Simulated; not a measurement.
# Infrared spectrum of TlCl from first principles

TlCl, cubic, space group Pm3̄m (No. 221), a = 3.657 Å. Zone-centre modes computed with LDA by linear response (a plane-wave cutoff of 844 eV and 6 × 6 × 6 k-points). Each line is drawn with a width of 4 cm⁻¹, chosen for the plot; the lines are those of transverse modes, and the longitudinal ones of polar modes lie higher.

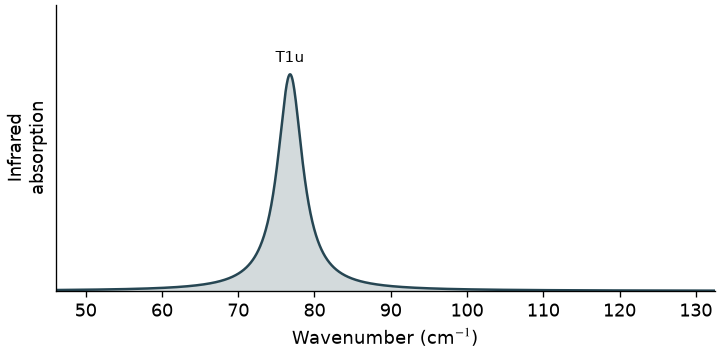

With two atoms in the primitive cell there are 3 optical modes. The two transverse ones lie at 76.8 cm⁻¹; the longitudinal one is lifted by its electric field. The crystal has a centre of inversion, so no mode shows in both spectra. The vibrations raise the dielectric constant from 6.55 (electrons alone) to 33.8. By the Lyddane–Sachs–Teller relation the longitudinal partner of the single infrared mode then lies at 174 cm⁻¹.

The lowest polar modes of TlCl at the zone centre depend strongly on volume, functional and k-points, so their values here are no measure of the real ones.

Measured cost: 2.5 min on 2 threads of Arm Neoverse N1, shared host (DFPT phonons and Raman tensors, LDA, TlCl, 2 atoms, k-mesh 6×6×6, cutoff 843.6 eV).
